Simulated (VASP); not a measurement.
# CdSnSe2: energy above the fitted minimum against volume, fitted and tested on a withheld row

System: CdSnSe2, 1 Sn, 1 Cd and 2 Se in the cell, space group R-3m. It takes the structure of a Materials Project entry for SnPbSe2 (space group 166 there), with some of its atoms replaced by other elements, volume scaled by an estimate. From the study “A VASP study of CdSnSe2 (r2SCAN + D4): structure first, properties next”.

Method: Birch-Murnaghan fit, r2SCAN with D4; plane waves and PAW; invented cell (VASP 6.6.1). The other levels ran on the cell relaxed with r2SCAN + D4, and without spin-orbit coupling unless named. Spin-orbit coupling is left out, and with elements this heavy it would split and shift bands near the edges, and it can change the kind of a small gap. All values are for a static lattice at zero temperature.

Computed values, one withheld:

```tsv
volume (Å³/atom)	energy above the fitted minimum (eV/atom)
23.37	0.02217
23.867	0.01006
24.364	0.00282
24.862	?
25.359	0.00121
25.856	0.00587
26.353	0.01347
```

**Question.** Fit the rows given and predict the energy above the fitted minimum at volume = 24.862 Å³/atom.

**Law.** Energy against volume follows the Birch–Murnaghan form, which is a polynomial in the Eulerian strain: third order, a cubic in t = (V/24.862)^(−2/3) − 1. In symbols, E = c0 + c1 t + c2 t² + c3 t³, with energy above the fitted minimum in eV/atom.

**Fit.** Least squares on 6 rows gives c0 = 8.2882e-5, c1 = 0.0543114, c2 = 10.9046 and c3 = 6.23327.

```tsv
volume (Å³/atom)	t	computed	fit	computed − fit
23.37	0.042121	0.02217	0.022183	-0.000013
23.867	0.027603	0.01006	0.010022	0.000038
24.364	0.013581	0.00282	0.002847	-0.000027
25.359	-0.013109	0.00121	0.001231	-0.000021
25.856	-0.025796	0.00587	0.005831	0.000039
26.353	-0.038084	0.01347	0.013486	-0.000016
```

The slope vanishes at t = -0.002496, so the minimum lies at V = 24.862 × (1 + t)^(−3/2) = 24.96 Å³/atom. There B = V d²E/dV² = (4/9)(1 + t)² (d²E/dt²) / V = 61.7 GPa.

**Prediction.** At volume = 24.862 Å³/atom, t = 0, so the law predicts 0.000083 eV/atom. The computed value is 0.00003 eV/atom, 0.000053 below the prediction. The row lies between fitted rows, so this is an interpolation. The miss is 1.9 times the rms residual of the fit, 0.000028.

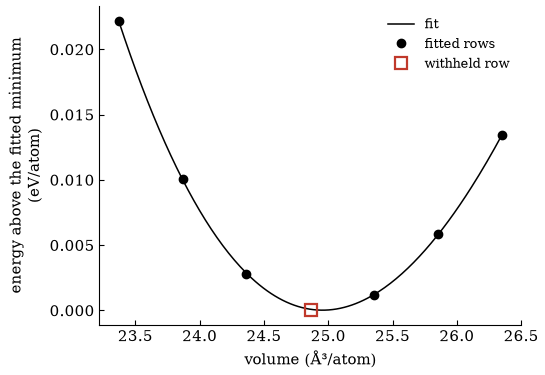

The rows, the fitted law and the withheld row.

Wall times in the study that this comes from, which may hold more runs than are used here (VASP, r2SCAN+D4, CdSnSe2, 4 atoms, cutoff 400 eV), all on 2 MPI ranks of Intel Xeon 6975P-C (Granite Rapids), shared host:

| run | k-mesh | runs | wall time |
| --- | --- | --- | --- |
| cell relaxation | 5×5×5 | 1 | 2.9 min |
| cell relaxation | 6×6×6 | 1 | 7.3 min |
| SCF | 6×6×6 | 8 | 1.8 to 2.1 min each |
| SCF and bands | 6×6×6 | 1 | 8.3 min |
| SCF and DOS | 9×9×9 | 1 | 6.2 min |

[Lines on the potential files, build, host, timing and source positions are cut from VASP's logs without a mark.]

[Logs are printed without paths, hosts, clocks, repeated set-up lines and the standing remarks that a program may print on its own settings, such as how far it seeks lower states.]

[Hosts, paths, dates, database ids (printed as entryN), source tags and the programs' standing remarks are cut or masked in the printed files.]

[A measured line is paired with the nearest computed mode of its activity, which favours agreement.]

[In band tables of VASP the shares of atoms and orbitals are scaled to a sum of 1 inside the atoms' spheres.]
